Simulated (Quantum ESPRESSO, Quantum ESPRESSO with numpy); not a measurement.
## BN: pressure against V/V0, fitted and tested on a withheld row

System: BN, 1 B and 1 N in the cell, space group F-43m. Cell as run: a = 2.562, b = 2.562, c = 2.562 Å, angles 60.0, 60.0, 60.0°, 2 atoms. From the study “BN: band edges against volume”.

Method: DFT PBE, scalar-relativistic, plane waves, PseudoDojo norm-conserving pseudopotentials, table sr-pbe-0.4.1-standard (Quantum ESPRESSO 7.5). Settings shared by all rows: cutoff 84 Ry, 8×8×8 k-mesh. A parabola through the 5 volumes nearest rest with the conduction minimum at X gives dE_g/dlnV = -1.26 eV at V/V0 = 1, and the pressures give a bulk modulus of 372 GPa there, so the gap moves by 3 meV/GPa. Semilocal functionals usually give gaps that are too small, and light masses that are too light along with them. Without spin–orbit coupling the valence top is threefold; the coupling would split off one band and change the heavy-hole masses.

Symmetry fixes shape and sites; hole masses are thermal values and scatter by a few per cent.

The table, with one value held back:

```tsv
V/V0	pressure (GPa)
0.88	59.94
0.91	41.62
0.94	25.74
0.96	16.34
0.98	7.79
1	0.00
1.02	-7.09
1.04	?
1.06	-19.43
```

Q: Fit the rows given and predict the pressure at V/V0 = 1.04.

**Law.** The bulk modulus is B = −dP/d ln V, and it changes with volume, so the pressure is fitted as a parabola in u = ln(V/0.98). In symbols, P = c0 + c1 u + c2 u², with pressure in GPa.

**Fit.** Least squares on 8 rows gives c0 = 7.7407, c1 = -403.466 and c2 = 747.283.

```tsv
V/V0	u	computed	fit	computed − fit
0.88	-0.10763	59.94	59.823	0.117
0.91	-0.074108	41.62	41.745	-0.125
0.94	-0.041673	25.74	25.852	-0.112
0.96	-0.020619	16.34	16.378	-0.038
0.98	0	7.79	7.741	0.049
1	0.020203	0.00	-0.105	0.105
1.02	0.040005	-7.09	-7.204	0.114
1.06	0.078472	-19.43	-19.318	-0.112
```

At V = 0.98, where u = 0, the slope gives B = −dP/d ln V = 403 GPa. The fit crosses zero pressure at u = 0.0199, V = 0.9997.

**Prediction.** At V/V0 = 1.04, u = 0.059423, so the law predicts -13.596 GPa. The computed value is -13.54 GPa, 0.056 above the prediction (0.4 % of it). The row lies between fitted rows, so this is an interpolation. The miss is smaller than the rms residual of the fit, 0.101.

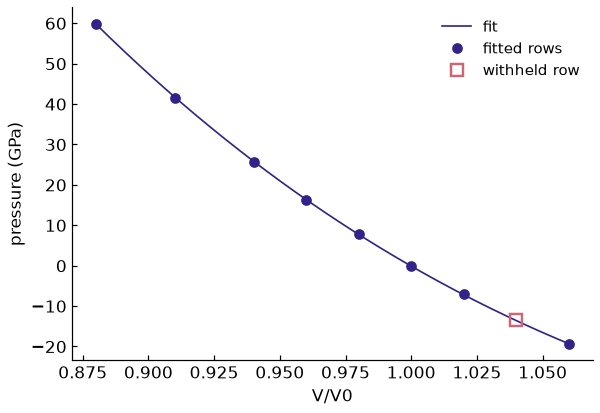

The rows, the fitted law and the withheld row.

Measured cost of this study's runs, whether or not they are used above (Quantum ESPRESSO's pw.x, PBE, BN, 2 atoms, cutoff 84 Ry), all on 4 MPI ranks of Intel Xeon at 2.60GHz (Ice Lake), shared host:

| run | k-mesh | dense mesh | runs | wall time |
| --- | --- | --- | --- | --- |
| SCF | 8×8×8 | – | 11 | 1.7 to 2 s each |
| cell relaxation | 8×8×8 | – | 1 | 4.7 s |
| states at fixed density | 16×16×16 | 16×16×16 | 9 | 3.3 to 3.8 s each |
| bands at fixed density | – | – | 18 | 1.8 to 3.9 s each |

Each time is that of one step. Some steps read the files of earlier runs, which need not all be listed here.

[Launcher and loader lines and one remark on files are left out of these logs.]

[Logs are printed without paths, hosts, clocks, repeated set-up lines and the standing remarks that a program may print on its own settings, such as how far it seeks lower states.]

[Hosts, paths, dates, database ids (printed as entryN), source tags and the programs' standing remarks are cut or masked in the printed files.]
